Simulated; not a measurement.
Molecular dynamics of C2H5NTe (part 1 of 3)

C2H5NTe, SMILES N=CC[TeH], computed with RKS BLYP/def2-SVP.

The geometry comes from this level: PBE0-D4/def2-TZVP. Figures and captions count atoms from 1; the log counts them from 0 in places.

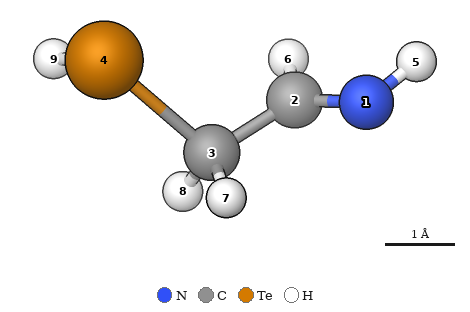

The structure as given in the input (ball-and-stick view, seen at a tilt; atoms are numbered from 1 in the order of the input). Bond lengths as drawn: C–C 1.48 Å, C–H 1.09 to 1.10 Å, C–N 1.27 Å, C–Te 2.16 Å, H–N 1.02 Å and H–Te 1.66 Å.

**Input file**
```yaml
crystal:
  periodic: [false, false, false]
  atoms:
    - {symbol: N, position_ang: [-1.377955, 0.265865, 1.321524]}
    - {symbol: C, position_ang: [-0.815705, -0.034439, 0.228822]}
    - {symbol: C, position_ang: [0.480601, 0.573850, -0.150318]}
    - {symbol: Te, position_ang: [2.057159, -0.905465, -0.057613]}
    - {symbol: H, position_ang: [-2.249427, -0.248742, 1.437110]}
    - {symbol: H, position_ang: [-1.226215, -0.759848, -0.485639]}
    - {symbol: H, position_ang: [0.753763, 1.368999, 0.540990]}
    - {symbol: H, position_ang: [0.489084, 0.944312, -1.174693]}
    - {symbol: H, position_ang: [1.977194, -1.250932, -1.677282]}
basis:
  gaussian: {orbitals: def2-SVP}
hamiltonian: {xc: {name: BLYP}}
md: {timestep: 1 fs, n_steps: 50, ensemble: nve, temperature: 700, initial_velocities: maxwell_boltzmann, seed: 991}
```

Hardware: 4 threads of Arm Neoverse V1, 23 GiB of memory available, shared host.

Launched with:
```bash
dft run in.yaml --threads 4 --pin off --events-out ev --progress --plain --max-ram 10444MiB
```

**Log**
```
Functional definition: BLYP
  name "BLYP"
  cite "Becke, Phys. Rev. A 38, 3098 (1988) doi:10.1103/PhysRevA.38.3098"
  cite "Lee, Yang & Parr, Phys. Rev. B 37, 785 (1988) doi:10.1103/PhysRevB.37.785"
  parameter beta = 0.0042
  parameter a = 0.04918
  parameter b = 0.132
  parameter c = 0.2533
  parameter d = 0.349
  exchange = b88_x(beta = beta)
  correlation = lyp_c(a = a, b = b, c = c, d = d)
1098 factors; their error is unknown
mean field evaluation 1: about -10915.6472 eV, gradient 7.8e1 eV
mean field evaluation 2: about -10779.7294 eV, gradient 1.8e2 eV
mean field evaluation 4: about -10928.2657 eV, gradient 4.0e1 eV
mean field evaluation 8: about -10931.8631 eV, gradient 2.3e-1 eV
mean field evaluation 16: about -10931.8215 eV, gradient 2.1e-3 eV
mean field -10931.82148959 eV, -401.7370298875 hartree, gradient 2.4e-5 eV, S^2 0.000000; 0 other end points of the search recorded, 0 dependent functions left out
the calculation of the forces begins
reference -10931.82180767 eV, -401.7370415769 hartree; 24, 24 occupied and 69, 69 virtual orbitals, 1098 factors
md step     0: t =     0.00 fs  T =   700.0 K  F+E_penalty+E_count = -10931.82148959 eV  E_kin = 0.633374 eV  conserved = -10931.18811559 eV  (29 SCF iters)
these checks for a lower state are left out or cut short: starts, cluster_reference, orbital_swaps, neighbouring_geometries, increment
1098 factors; their error is unknown
mean field -10931.76668775 eV, -401.7350159572 hartree, gradient 2.6e-5 eV, S^2 0.000000; 0 other end points of the search recorded, 0 dependent functions left out
the calculation of the forces begins
reference -10931.76700635 eV, -401.7350276654 hartree; 24, 24 occupied and 69, 69 virtual orbitals, 1098 factors
md step     1: t =     1.00 fs  T =   646.1 K  F+E_penalty+E_count = -10931.76668775 eV  E_kin = 0.584569 eV  conserved = -10931.18211876 eV  (30 SCF iters)
[... from here on the SCF iterations and repeated set-up lines of each step are left out, up to the last step ...]
md step     2: t =     2.00 fs  T =   536.0 K  F+E_penalty+E_count = -10931.66082150 eV  E_kin = 0.485000 eV  conserved = -10931.17582179 eV  (31 SCF iters)
md step     3: t =     3.00 fs  T =   463.6 K  F+E_penalty+E_count = -10931.59488564 eV  E_kin = 0.419491 eV  conserved = -10931.17539456 eV  (31 SCF iters)
md step     4: t =     4.00 fs  T =   447.5 K  F+E_penalty+E_count = -10931.58137797 eV  E_kin = 0.404866 eV  conserved = -10931.17651229 eV  (32 SCF iters)
md step     5: t =     5.00 fs  T =   468.5 K  F+E_penalty+E_count = -10931.60196260 eV  E_kin = 0.423882 eV  conserved = -10931.17808105 eV  (31 SCF iters)
md step     6: t =     6.00 fs  T =   493.4 K  F+E_penalty+E_count = -10931.62821641 eV  E_kin = 0.446407 eV  conserved = -10931.18180974 eV  (31 SCF iters)
md step     7: t =     7.00 fs  T =   468.7 K  F+E_penalty+E_count = -10931.60813279 eV  E_kin = 0.424080 eV  conserved = -10931.18405325 eV  (33 SCF iters)
md step     8: t =     8.00 fs  T =   383.8 K  F+E_penalty+E_count = -10931.52479885 eV  E_kin = 0.347234 eV  conserved = -10931.17756534 eV  (33 SCF iters)
md step     9: t =     9.00 fs  T =   337.4 K  F+E_penalty+E_count = -10931.47761258 eV  E_kin = 0.305274 eV  conserved = -10931.17233872 eV  (32 SCF iters)
md step    10: t =    10.00 fs  T =   391.9 K  F+E_penalty+E_count = -10931.53478966 eV  E_kin = 0.354624 eV  conserved = -10931.18016577 eV  (32 SCF iters)
md step    11: t =    11.00 fs  T =   455.6 K  F+E_penalty+E_count = -10931.59589947 eV  E_kin = 0.412259 eV  conserved = -10931.18364049 eV  (32 SCF iters)
md step    12: t =    12.00 fs  T =   463.4 K  F+E_penalty+E_count = -10931.59984803 eV  E_kin = 0.419320 eV  conserved = -10931.18052839 eV  (31 SCF iters)
md step    13: t =    13.00 fs  T =   441.3 K  F+E_penalty+E_count = -10931.57814863 eV  E_kin = 0.399273 eV  conserved = -10931.17887583 eV  (31 SCF iters)
md step    14: t =    14.00 fs  T =   418.6 K  F+E_penalty+E_count = -10931.55617941 eV  E_kin = 0.378798 eV  conserved = -10931.17738097 eV  (32 SCF iters)
md step    15: t =    15.00 fs  T =   421.4 K  F+E_penalty+E_count = -10931.55679680 eV  E_kin = 0.381333 eV  conserved = -10931.17546344 eV  (32 SCF iters)
md step    16: t =    16.00 fs  T =   475.2 K  F+E_penalty+E_count = -10931.60598950 eV  E_kin = 0.429984 eV  conserved = -10931.17600541 eV  (31 SCF iters)
md step    17: t =    17.00 fs  T =   566.0 K  F+E_penalty+E_count = -10931.69275193 eV  E_kin = 0.512106 eV  conserved = -10931.18064594 eV  (31 SCF iters)
md step    18: t =    18.00 fs  T =   622.2 K  F+E_penalty+E_count = -10931.74877135 eV  E_kin = 0.562990 eV  conserved = -10931.18578121 eV  (31 SCF iters)
md step    19: t =    19.00 fs  T =   581.9 K  F+E_penalty+E_count = -10931.70913462 eV  E_kin = 0.526491 eV  conserved = -10931.18264383 eV  (30 SCF iters)
md step    20: t =    20.00 fs  T =   502.6 K  F+E_penalty+E_count = -10931.62873005 eV  E_kin = 0.454786 eV  conserved = -10931.17394382 eV  (31 SCF iters)
md step    21: t =    21.00 fs  T =   499.4 K  F+E_penalty+E_count = -10931.62759832 eV  E_kin = 0.451896 eV  conserved = -10931.17570253 eV  (31 SCF iters)
md step    22: t =    22.00 fs  T =   557.3 K  F+E_penalty+E_count = -10931.68671361 eV  E_kin = 0.504254 eV  conserved = -10931.18245954 eV  (31 SCF iters)
md step    23: t =    23.00 fs  T =   575.6 K  F+E_penalty+E_count = -10931.70488153 eV  E_kin = 0.520807 eV  conserved = -10931.18407485 eV  (32 SCF iters)
md step    24: t =    24.00 fs  T =   515.3 K  F+E_penalty+E_count = -10931.64703259 eV  E_kin = 0.466255 eV  conserved = -10931.18077803 eV  (30 SCF iters)
md step    25: t =    25.00 fs  T =   420.7 K  F+E_penalty+E_count = -10931.55672796 eV  E_kin = 0.380678 eV  conserved = -10931.17605028 eV  (31 SCF iters)
md step    26: t =    26.00 fs  T =   365.9 K  F+E_penalty+E_count = -10931.50438146 eV  E_kin = 0.331043 eV  conserved = -10931.17333848 eV  (32 SCF iters)
md step    27: t =    27.00 fs  T =   393.5 K  F+E_penalty+E_count = -10931.53087797 eV  E_kin = 0.356011 eV  conserved = -10931.17486691 eV  (31 SCF iters)
md step    28: t =    28.00 fs  T =   476.0 K  F+E_penalty+E_count = -10931.61142797 eV  E_kin = 0.430710 eV  conserved = -10931.18071809 eV  (32 SCF iters)
md step    29: t =    29.00 fs  T =   523.0 K  F+E_penalty+E_count = -10931.65943038 eV  E_kin = 0.473261 eV  conserved = -10931.18616974 eV  (32 SCF iters)
md step    30: t =    30.00 fs  T =   469.0 K  F+E_penalty+E_count = -10931.60632489 eV  E_kin = 0.424397 eV  conserved = -10931.18192767 eV  (31 SCF iters)
md step    31: t =    31.00 fs  T =   390.2 K  F+E_penalty+E_count = -10931.52498220 eV  E_kin = 0.353091 eV  conserved = -10931.17189138 eV  (32 SCF iters)
md step    32: t =    32.00 fs  T =   418.1 K  F+E_penalty+E_count = -10931.55322627 eV  E_kin = 0.378265 eV  conserved = -10931.17496153 eV  (32 SCF iters)
md step    33: t =    33.00 fs  T =   520.0 K  F+E_penalty+E_count = -10931.65375076 eV  E_kin = 0.470484 eV  conserved = -10931.18326644 eV  (31 SCF iters)
md step    34: t =    34.00 fs  T =   574.9 K  F+E_penalty+E_count = -10931.70421702 eV  E_kin = 0.520219 eV  conserved = -10931.18399848 eV  (32 SCF iters)
md step    35: t =    35.00 fs  T =   551.2 K  F+E_penalty+E_count = -10931.67932361 eV  E_kin = 0.498697 eV  conserved = -10931.18062678 eV  (32 SCF iters)
md step    36: t =    36.00 fs  T =   495.6 K  F+E_penalty+E_count = -10931.62527930 eV  E_kin = 0.448426 eV  conserved = -10931.17685280 eV  (33 SCF iters)
md step    37: t =    37.00 fs  T =   469.4 K  F+E_penalty+E_count = -10931.59963208 eV  E_kin = 0.424714 eV  conserved = -10931.17491816 eV  (32 SCF iters)
md step    38: t =    38.00 fs  T =   502.1 K  F+E_penalty+E_count = -10931.63105774 eV  E_kin = 0.454311 eV  conserved = -10931.17674710 eV  (31 SCF iters)
md step    39: t =    39.00 fs  T =   562.2 K  F+E_penalty+E_count = -10931.69058120 eV  E_kin = 0.508711 eV  conserved = -10931.18187066 eV  (32 SCF iters)
md step    40: t =    40.00 fs  T =   572.9 K  F+E_penalty+E_count = -10931.70378239 eV  E_kin = 0.518413 eV  conserved = -10931.18536928 eV  (32 SCF iters)
md step    41: t =    41.00 fs  T =   494.9 K  F+E_penalty+E_count = -10931.62867215 eV  E_kin = 0.447775 eV  conserved = -10931.18089692 eV  (31 SCF iters)
md step    42: t =    42.00 fs  T =   401.4 K  F+E_penalty+E_count = -10931.53699601 eV  E_kin = 0.363160 eV  conserved = -10931.17383558 eV  (31 SCF iters)
md step    43: t =    43.00 fs  T =   386.3 K  F+E_penalty+E_count = -10931.52641013 eV  E_kin = 0.349550 eV  conserved = -10931.17685985 eV  (31 SCF iters)
md step    44: t =    44.00 fs  T =   418.2 K  F+E_penalty+E_count = -10931.56030690 eV  E_kin = 0.378380 eV  conserved = -10931.18192677 eV  (33 SCF iters)
md step    45: t =    45.00 fs  T =   421.3 K  F+E_penalty+E_count = -10931.56269775 eV  E_kin = 0.381210 eV  conserved = -10931.18148807 eV  (31 SCF iters)
md step    46: t =    46.00 fs  T =   385.7 K  F+E_penalty+E_count = -10931.52843933 eV  E_kin = 0.348952 eV  conserved = -10931.17948729 eV  (33 SCF iters)
md step    47: t =    47.00 fs  T =   339.1 K  F+E_penalty+E_count = -10931.48427859 eV  E_kin = 0.306806 eV  conserved = -10931.17747210 eV  (33 SCF iters)
md step    48: t =    48.00 fs  T =   312.2 K  F+E_penalty+E_count = -10931.45902046 eV  E_kin = 0.282511 eV  conserved = -10931.17650991 eV  (32 SCF iters)
md step    49: t =    49.00 fs  T =   318.9 K  F+E_penalty+E_count = -10931.46595709 eV  E_kin = 0.288548 eV  conserved = -10931.17740926 eV  (32 SCF iters)
these checks for a lower state are left out or cut short: starts, cluster_reference, orbital_swaps, neighbouring_geometries, increment
1098 factors; their error is unknown
mean field -10931.49229508 eV, -401.7249322125 hartree, gradient 7.9e-6 eV, S^2 0.000000; 0 other end points of the search recorded, 0 dependent functions left out
the calculation of the forces begins
reference -10931.49261848 eV, -401.7249440971 hartree; 24, 24 occupied and 69, 69 virtual orbitals, 1098 factors
1098 factors; their error is unknown
mean field evaluation 416: about -10931.4923 eV, gradient 2.0e-5 eV
mean field -10931.49229508 eV, -401.7249322125 hartree, gradient 2.0e-5 eV, S^2 0.000000; 1 other end points of the search recorded, 0 dependent functions left out
the calculation of the forces begins
reference -10931.49261848 eV, -401.7249440971 hartree; 24, 24 occupied and 69, 69 virtual orbitals, 1098 factors
md step    50: t =    50.00 fs  T =   346.0 K  F+E_penalty+E_count = -10931.49229508 eV  E_kin = 0.313024 eV  conserved = -10931.17927096 eV  (31 SCF iters)
```

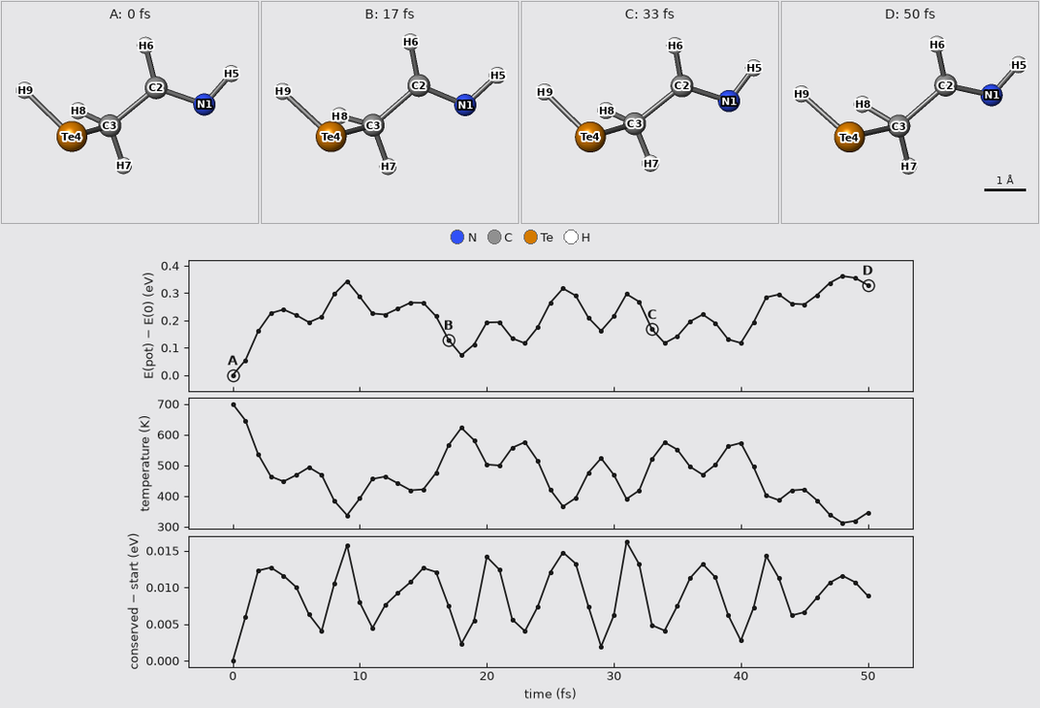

Frames of the molecular dynamics (ball-and-stick, seen at a tilt) above the curves, on which the letters mark them. The trajectory kept here has 51 frames over 50 fs. The temperature starts at 700 K, ranges from 312 to 700 K and averages 443 K over the second half. The potential energy ends 0.329 eV above its first value. The conserved quantity stays within 0.016 eV. After an unweighted best fit of the last frame on the first, the root-mean-square displacement is 0.29 Å.

```
Total energy: -10931.49261848 eV, -401.7249440971 hartree
Atom 0 at    -1.856504     0.547310     1.270616 Å, force     1.972144     0.388563    -0.343071 eV/Å
Atom 1 at    -1.050351    -0.013740     0.425424 Å, force    -0.177878    -0.617643     0.289112 eV/Å
Atom 2 at     0.344757     0.539354     0.107000 Å, force    -0.368217     0.816720    -1.329208 eV/Å
Atom 3 at     2.151099    -0.936601    -0.098681 Å, force    -0.474965     0.334787     1.238925 eV/Å
Atom 4 at    -2.717085     0.032691     1.392914 Å, force    -0.891205    -0.534844    -0.228569 eV/Å
Atom 5 at    -1.337422    -0.966894    -0.155007 Å, force     0.396534     0.737757     0.414801 eV/Å
Atom 6 at     0.584338     1.525351     0.675003 Å, force    -0.131983    -1.517298    -0.674776 eV/Å
Atom 7 at     0.363808     0.709774    -1.030705 Å, force    -0.157489     0.315750     1.200930 eV/Å
Atom 8 at     2.023593    -1.052285    -1.744346 Å, force    -0.166941     0.076208    -0.568145 eV/Å
Dipole moment:    -0.069397    -0.182489    -0.262393 e Å
```

**Trajectory as extended XYZ (Å, eV, eV/Å), 48 of the 51 frames kept, from step=0 to step=50**
```
9
Properties=species:S:1:pos:R:3:forces:R:3 step=0 time_fs=0.0 energy=-10931.82149 temperature=700.0
N    -1.3780    0.2659    1.3215   -0.1054   0.6592   1.1704
C    -0.8157   -0.0344    0.2288    0.1829  -0.0555  -0.5137
C     0.4806    0.5738   -0.1503   -0.1919   0.1566  -0.1428
Te    2.0572   -0.9055   -0.0576    0.8089  -0.5269   0.5193
H    -2.2494   -0.2487    1.4371   -0.5952  -0.3442   0.0851
H    -1.2262   -0.7598   -0.4856   -0.2046  -0.4181  -0.4601
H     0.7538    1.3690    0.5410    0.1167   0.4160   0.3579
H     0.4891    0.9443   -1.1747    0.0099   0.2215  -0.5218
H     1.9772   -1.2509   -1.6773   -0.0213  -0.1086  -0.4943
9
Properties=species:S:1:pos:R:3:forces:R:3 step=1 time_fs=1.0 energy=-10931.76669 temperature=646.1
N    -1.3824    0.2725    1.3181    0.4457   1.1892   1.2450
C    -0.8265   -0.0386    0.2318    0.4777  -0.4267  -1.1758
C     0.4834    0.5706   -0.1354   -0.4273   0.2333  -1.7832
Te    2.0582   -0.9052   -0.0588    0.8927  -0.6013   0.7162
H    -2.2456   -0.2128    1.4395   -1.4081  -0.8263   0.2450
H    -1.2287   -0.7923   -0.4906   -0.0164   0.0398  -0.0494
H     0.7452    1.3550    0.5649    0.1798   0.5977   0.3477
H     0.5107    0.9282   -1.2198   -0.0921  -0.1089   1.0473
H     1.9926   -1.2588   -1.6716   -0.0521  -0.0968  -0.5929
9
Properties=species:S:1:pos:R:3:forces:R:3 step=2 time_fs=2.0 energy=-10931.66082 temperature=536.0
N    -1.3865    0.2800    1.3155    0.4300   1.3241   1.3144
C    -0.8368   -0.0431    0.2339    0.7201  -0.7453  -1.6686
C     0.4858    0.5675   -0.1220   -0.5631   0.2826  -2.6626
Te    2.0592   -0.9050   -0.0599    0.9634  -0.6857   0.8045
H    -2.2552   -0.1848    1.4443   -1.5780  -0.9289   0.3041
H    -1.2314   -0.8243   -0.4961    0.1352   0.4582   0.3072
H     0.7385    1.3468    0.5921    0.1739   0.5723   0.1810
H     0.5314    0.9110   -1.2549   -0.2056  -0.2110   2.0125
H     2.0076   -1.2675   -1.6717   -0.0758  -0.0662  -0.5924
9
Properties=species:S:1:pos:R:3:forces:R:3 step=3 time_fs=3.0 energy=-10931.59489 temperature=463.6
N    -1.3903    0.2884    1.3138   -0.2793   1.0264   1.3959
C    -0.8466   -0.0482    0.2346    0.9147  -0.9173  -1.8825
C     0.4877    0.5646   -0.1107   -0.6346   0.3632  -2.8742
Te    2.0604   -0.9049   -0.0609    1.0243  -0.7822   0.7870
H    -2.2799   -0.1656    1.4520   -0.9538  -0.6254   0.2158
H    -1.2328   -0.8519   -0.4986    0.2154   0.7475   0.5334
H     0.7333    1.3440    0.6211    0.1110   0.3637  -0.1189
H     0.5502    0.8918   -1.2707   -0.3026  -0.1599   2.4390
H     2.0218   -1.2769   -1.6774   -0.0950  -0.0161  -0.4954
```

The run behind this (9 atoms in its input) took 44 s (wall time) on 4 threads of Arm Neoverse V1. The machine was shared, and the program was a development build.
